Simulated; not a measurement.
LiNbO3

The calculation's input:

```
crystal:
  lattice:
    - [2.5528004652, 1.4738600357, 4.6876427936]
    - [-2.5528004652, 1.4738600357, 4.6876427936]
    - [0.0, -2.9477200715, 4.6876427936]
  atoms:
    - { symbol: Li, position: [0.3564845627, 0.3564845627, 0.3564845627] }
    - { symbol: Li, position: [0.6435154373, 0.6435154373, 0.6435154373] }
    - { symbol: Nb, position: [0.1439510899, 0.1439510899, 0.1439510899] }
    - { symbol: Nb, position: [0.8560489101, 0.8560489101, 0.8560489101] }
    - { symbol: O, position: [0.5618131457, 0.9551681634, 0.216262904] }
    - { symbol: O, position: [0.216262904, 0.5618131457, 0.9551681634] }
    - { symbol: O, position: [0.9551681634, 0.216262904, 0.5618131457] }
    - { symbol: O, position: [0.4381868543, 0.0448318366, 0.783737096] }
    - { symbol: O, position: [0.783737096, 0.4381868543, 0.0448318366] }
    - { symbol: O, position: [0.0448318366, 0.783737096, 0.4381868543] }
kpoints:
  mp_grid: { grid: [7, 7, 7] }
scf:
  occupations: { method: fermi_dirac, width: 0.02 }
hamiltonian:
  xc: pbe
  pseudopotentials: { kind: paw, frozen_core: stored }
output:
  forces: true
  stress: true
  populations: true
  efg: { quadrupole_moments_barn: { Li: -0.0401, Nb: -0.32, O: -0.02558 } }
  write_density: true
  write_potential: true
  elf: true
  volumetric_format: npy
relax:
  f_tol: 0.02
  max_steps: 60
```

Launched as:

```sh
dft run input.yaml --threads 4 --pin off --max-ram 8192MiB --backend cpu --events-out ev --progress --plain --runs-dir out
```

Below, planes, directions and counts refer to the conventional cell (a = 5.11 Å, b = 5.11 Å, c = 14.06 Å, α = 90.00°, β = 90.00°, γ = 120.00°).

The fields are those of the relaxed geometry.

Space group R-3; computed pressure about 9 GPa in this cell.

All numbers below come from DFT, PBE, plane-wave PAW, default files, scalar-relativistic, frozen cores.

The density is the valence pseudo-density of a PAW calculation; it isn't the true density close to the nuclei.

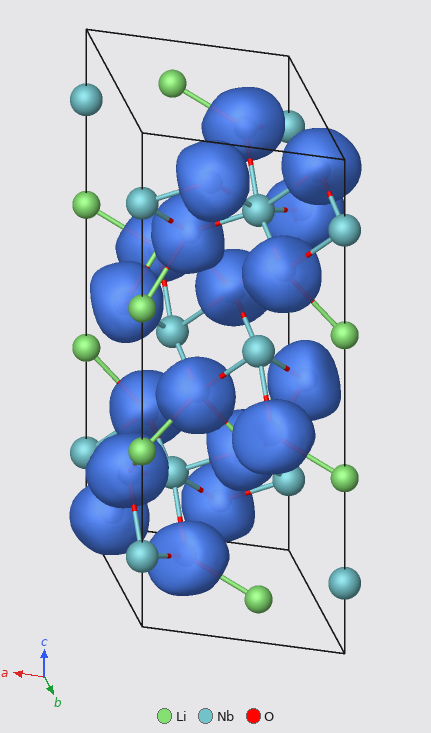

Figure 1. Isosurface of the electron localisation function at 0.6 (blue), seen at an oblique angle. Only the valence region is drawn (cores and ρ < 0.01 e/Å³ removed). Sticks mark near contacts.

> Describe the localisation domains.

At this value the surface marks out 18 regions wrapped around O (the valence shell of each), counted in one cell of 30 atoms. Regions shared between cells count once.


Nb–O (1.88 Å): the ELF peaks at about 0.80 in the valence shell of O, 0.6 Å from its nucleus, and drops to about 0.30 between the two atoms (no shared electron pair shows on this line). Li–O (2.07 Å): the ELF peaks at about 0.85 in the valence shell of O, 0.6 Å from its nucleus, and falls to about 0 next to Li; an ionic contact with no shared pair.

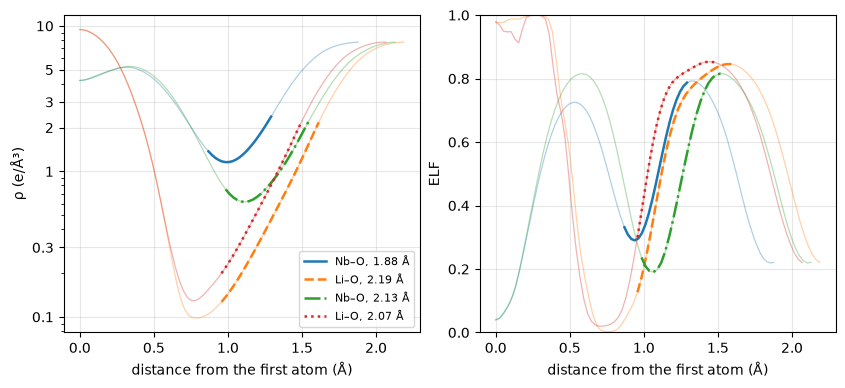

Figure 2. Valence pseudo-density and ELF along straight lines between neighbouring atoms. Thin, pale parts lie inside the atomic spheres.

> What can be read from the curves?

Nb–O (1.88 Å): ρ is about 1.2 e/Å³ halfway; the ELF peaks at about 0.80 in the valence shell of O, 0.6 Å from its nucleus, and drops to about 0.30 between the two atoms (no shared electron pair shows on this line).
Li–O (2.19 Å): the density is about 0.2 e/Å³ at the midpoint; the ELF peaks at about 0.85 in the valence shell of O, 0.6 Å from its nucleus, and falls to about 0 next to Li; an ionic contact with no shared pair.
Nb–O (2.13 Å): ρ at the midpoint is about 0.63 e/Å³; the ELF peaks at about 0.80 in the valence shell of O, 0.6 Å from its nucleus, and drops to about 0.20 between the two atoms: no localised pair shows between them.
Li–O (2.07 Å): ρ at the midpoint is about 0.26 e/Å³; the ELF peaks at about 0.85 in the valence shell of O, 0.6 Å from its nucleus, and falls to about 0 next to Li (a largely ionic contact).

> Does the calculation give a band gap?

It is gapped, with a Kohn–Sham gap of 3.9 eV on the k-point mesh, an upper bound to the gap of this method.

The run behind this (10 atoms in its input) needed 4.9 s (wall time) on 4 threads of AMD EPYC 9R45 (Zen 5), with a peak memory of 0.65 GiB. The host was shared, and the program was a development build.
